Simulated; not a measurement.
**Single-point calculation of MgGe2**

System: MgGe2 (3 atoms in the cell).
Method: DFT PBEsol, scalar-relativistic, plane waves, PAW, no spin polarisation.

The structure was made by swapping elements on the sites of another compound; it need not be a known phase. It belongs to a series of runs on one base structure; here: Si replaced by Ge, lengths x 1.030, a random strain and shift of atoms within the space group. Figures and captions count atoms from 1; the log counts them from 0 in places.

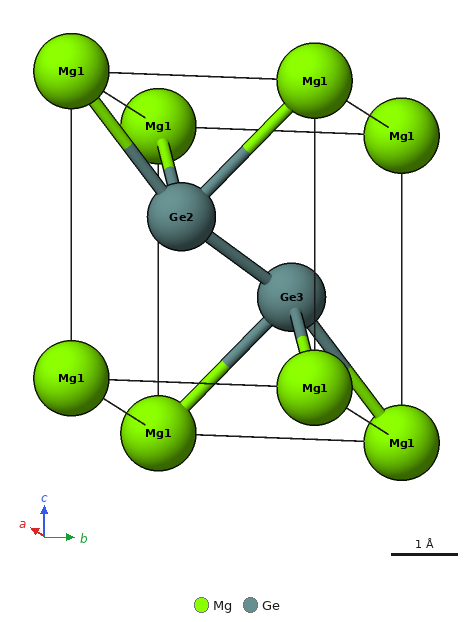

**Figure 1.** The structure as given in the input (ball-and-stick view of the cell of the calculation, seen at an oblique angle; atoms are numbered from 1 in the order of the input).

Input
```yaml
crystal:
  lattice:
    - [3.7741256463, 0.0, 0.0]
    - [-1.8870628232, 3.2684886868, 0.0]
    - [0.0, 0.0, 4.8449204931]
  atoms:
    - { symbol: Mg, position: [0.0, 0.0, 0.0] }
    - { symbol: Ge, position: [0.66666667, 0.33333333, 0.5959561254] }
    - { symbol: Ge, position: [0.33333333, 0.66666667, 0.4040438746] }
basis:
  ecutwfc: 420
kpoints:
  mp_grid: { grid: [15, 15, 10] }
hamiltonian:
  xc: pbesol
scf:
  occupations: { method: gaussian, width: 0.1 }
output:
  forces: true
  stress: true
  eigenvalues: true
```

Launched with:
```bash
dft run input.yaml --threads 1 --pin off --max-ram 1331MiB --backend cpu --events-out ev --progress --plain --runs-dir out
```

Log
```
Engine: dft, x86_64-unknown-linux-gnu
Pseudopotentials: kind: paw
Pseudopotential: Mg, paw, valence charge 10, recommended cutoff 420 eV (normal), Mg.paw
Pseudopotential: Ge, paw, valence charge 14, recommended cutoff 420 eV (normal), Ge.paw
Functional definition: PBEsol
  exchange = pbesol_x
  correlation = pbesol_c
Crystal: 3 atoms, lattice volume = 59.765 Å³
Basis set: ecut = 420 eV, 1193 PW (Γ), exchange–correlation on 54×54×72 points (8 copies of the dense FFT grid, shifted against one another)
Bands: 23, of which v1, the nominal top of the filled ones, is band 19 counted from 1 (18 counted from 0)
Symmetry: 12 space group operations
Space group: P-3m1 (ITA 164), of the structure as read, at distance tolerance 3.9e-5 Å
k-points: 238 of 2250
Non-local potential: Mg, projectors of the file, l = 0: 3, l = 1: 2, l = 2: 1
Non-local potential: Ge, projectors of the file, l = 0: 2, l = 1: 2, l = 2: 3, l = 3: 1
PAW form: soft (Blöchl's): semilocal exchange-correlation on the pseudo side does not see the compensation charge
PAW frozen core: Mg, regenerated for the run's functional, and the local potential with it (the file was generated under x = pbe(κ = 0.804, μ = 0.2195149727645171), c = pbe(β = 0.06672455060314922))
PAW frozen core: Ge, regenerated for the run's functional, and the local potential with it (the file was generated under x = pbe(κ = 0.804, μ = 0.2195149727645171), c = pbe(β = 0.06672455060314922))
PAW one-centre angular grid: Mg, 110 points (default); XC on 64 Gauss nodes
PAW one-centre angular grid: Ge, 590 points (default); XC on 64 Gauss nodes
Initial density: superposition of atomic densities (neutral atoms: chi_scale 0, normalization atom), corrected by the library's trained network
Initial wavefunctions: pseudopotential atomic-orbital guess
Functional: x = pbesol(κ = 0.804, μ = 0.12345679012345678), c = pbesol(β = 0.046)
SCF iter   1: F=—  HF=-10418.932096 eV  |F-HF|=—  |Δ(HF+E_count)|=         —  Δρ=3.26e-3  dr2=6.67e-3  ethr=1.77e-3  ⟨swp⟩=5.7  Hψ=23175  notcnv=0
preconditioner: auto → Kerker (q_TF=auto, 2.530 Å⁻¹)  [metal: Δε(μ)=0.017 eV  Ē_g=21.200 eV  σ=0.100 eV  W_gap=0.10  n_scr=20 (ndim 8)  ℏωp=26.3 eV  f_vac=0.000  D(μ)=0.83/eV (n_scr^D=2)]
SCF iter   2: F=—  HF=-10418.928794 eV  |F-HF|=—  |Δ(HF+E_count)|=   3.30e-3  Δρ=1.96e-3  dr2=2.84e-3  ethr=1.75e-5  ⟨swp⟩=2.1  Hψ=9657  notcnv=0
SCF iter   3: F=—  HF=-10418.928080 eV  |F-HF|=—  |Δ(HF+E_count)|=   7.15e-4  Δρ=4.91e-4  dr2=2.78e-4  ethr=7.47e-6  ⟨swp⟩=2.1  Hψ=6442  notcnv=0
SCF iter   4: F=—  HF=-10418.928030 eV  |F-HF|=—  |Δ(HF+E_count)|=   5.00e-5  Δρ=1.74e-4  dr2=1.52e-5  ethr=7.31e-7  ⟨swp⟩=2.4  Hψ=8991  notcnv=0
SCF iter   5: F=—  HF=-10418.928030 eV  |F-HF|=—  |Δ(HF+E_count)|=   7.75e-7  Δρ=5.25e-5  dr2=2.59e-6  ethr=3.99e-8  ⟨swp⟩=2.0  Hψ=8779  notcnv=0
SCF iter   6: F=—  HF=-10418.928029 eV  |F-HF|=—  |Δ(HF+E_count)|=   1.31e-6  Δρ=1.89e-5  dr2=2.80e-7  ethr=6.81e-9  ⟨swp⟩=2.0  Hψ=9035  notcnv=0
SCF iter   7: F=-10418.928029 eV  HF=-10418.928029 eV  |F-HF|=2.48e-8  |Δ(HF+E_count)|=   9.75e-8  Δρ=6.78e-6  dr2=3.28e-8  ethr=2.63e-10  ⟨swp⟩=5.2  Hψ=22882  notcnv=0
SCF 1 converged in 7 iterations: F = -10418.928029 eV  dr2 = 3.28e-8
  greatest PAW one-centre occupation: 1.000 electrons in one spin orbital (limit 2), on the Mg atom at site 0 (counted from 0), in its partial waves of l = 0
```

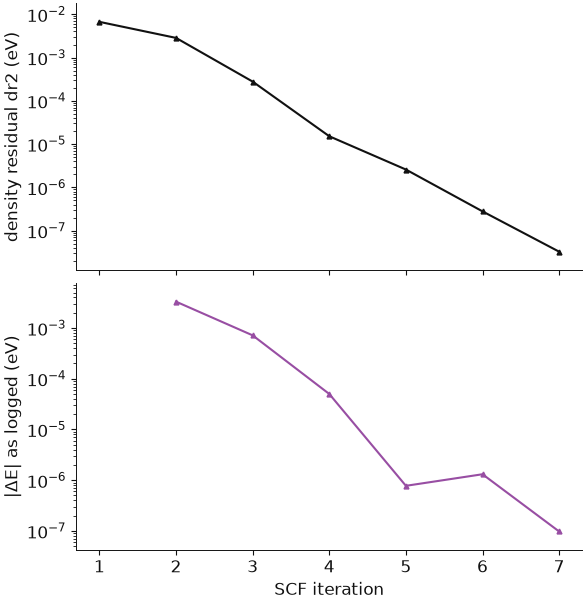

**Figure 2.** Convergence of the self-consistent field: density residual dr2 and size of the energy change against the SCF iteration. The residual falls at every step.

```
SCF converged after 7 iterations
Free energy (F): -10418.928029 eV
Harris-Foulkes:  -10418.928029 eV  (|F-HF|=2.48e-8)
Internal energy: -10418.923899 eV  (E = F + TS)
E sigma→0 (E₀):  -10418.925964 eV
Entropy (-TS):   -0.004130 eV (-1.377 meV/atom)
Fermi energy:    9.138374 eV
--- Per-component energies (eV) ---
  E_band       = -610.087334
  E_kinetic    = 301.400353
  E_local      = -6384.140013  (includes V_loc(G=0)·N_el)
  E_nonlocal   = 936.820170
  E_hartree    = 2679.072076
  E_xc         = -180.146515
  E_vxc        = -168.634180  (∫ρ·V_xc dr)
  E_paw        = -4239.473674  (= ΣΔE_a)
  E_vpaw       = -653.686558  (= ΣTr[D̂ρ^β])
  E_aug_tail   = 0.000606  (compensation charges beyond the density's cutoff)
  E_ewald      = -3534.351636
  E_core_change = 1.894735  (= ΣΔE_core)
  E_smearing   = -0.004130  (= −TS)
  E_closure    = 0.000000  (closes the sum)
  Σ components = -10418.928029   (vs F -10418.928029, Δ=0.00e0)
--- Forces (eV/Å), atoms counted from 1 ---
  atom   1  Mg     0.00000000    -0.00000000     0.00000000
  atom   2  Ge    -0.00000000     0.00000000     1.47359479
  atom   3  Ge     0.00000000    -0.00000000    -1.47359479
  max |Σ_I F_I| component: 2.31e-18 eV/Å
--- Stress (GPa, compression-positive) ---
        5.654295      -0.000000      -0.000000
       -0.000000       5.654295       0.000000
       -0.000000       0.000000       3.321850
  P = ⅓ Tr σ = 4.8768 GPa (48.768 kbar)
--- Band table (eV; the first three rows and the last of 238) ---
  k-point 0: bands = ["-67.1739", "-34.1337", "-34.1064", "-34.1064", "-15.6973", "-15.6973", "-15.5831", "-15.5831", "-15.4855", "-15.4377", "-15.3405", "-15.3405", "-15.2963", "-15.2963", "-3.7780", "3.8544", "5.8989", "8.5978", "8.5978", "10.7965", "11.9812", "11.9812", "14.9587"]
  k-point 1: bands = ["-67.1739", "-34.1337", "-34.1064", "-34.1064", "-15.6973", "-15.6973", "-15.5831", "-15.5831", "-15.4855", "-15.4375", "-15.3404", "-15.3404", "-15.2963", "-15.2963", "-3.7547", "3.4514", "6.4336", "8.6140", "8.6140", "10.8226", "12.0027", "12.0027", "14.9844"]
  k-point 2: bands = ["-67.1739", "-34.1337", "-34.1064", "-34.1064", "-15.6973", "-15.6973", "-15.5832", "-15.5832", "-15.4855", "-15.4373", "-15.3403", "-15.3403", "-15.2963", "-15.2963", "-3.6914", "2.7677", "7.5088", "8.6574", "8.6574", "10.8929", "12.0606", "12.0606", "15.0277"]
  k-point 237: bands = ["-67.1738", "-34.1334", "-34.1086", "-34.1086", "-15.7202", "-15.5882", "-15.5882", "-15.4787", "-15.4787", "-15.4708", "-15.4523", "-15.3477", "-15.3477", "-15.2645", "0.2013", "0.2013", "3.9380", "6.0146", "6.0146", "7.9184", "15.5705", "15.5705", "15.7273"]
```

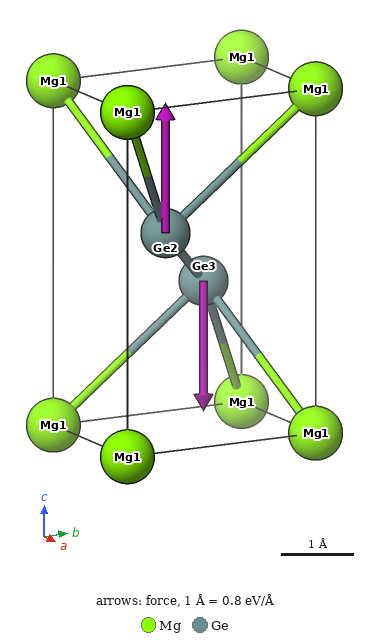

**Figure 3.** Forces on the atoms as pink arrows (ball-and-stick view of the cell of the calculation, seen slightly off an axis; atoms are numbered from 1 in the order of the input). The largest act on Ge2, Ge3 (1.47 eV/Å). The geometry is not a stationary point of this energy.

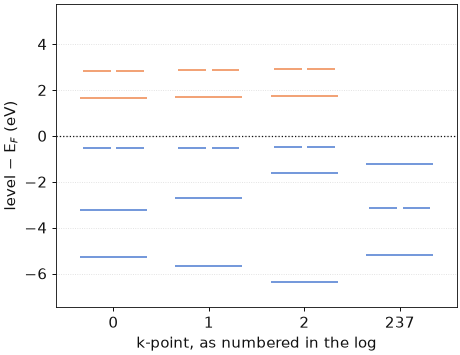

**Figure 4.** Kohn–Sham levels near the Fermi level (dotted) at the few k-points that the log prints; levels within 0.02 eV of each other stand side by side. The system is metallic on the full mesh.

Summary

- outcome: converged
- space group (tolerance 0.01 Å): P-3m1 (164)
- electrons treated: 38
- free energy: −10418.9280 eV
- Fermi energy: 9.138 eV
- gap on the k-point mesh: none (metallic)
- pressure: 4.88 GPa
- largest force (length of the vector): 1.474 eV/Å
- hardware: 1 thread of an x86-64 CPU, shared host
- wall time: 16 s
- peak memory: 0.54 GiB
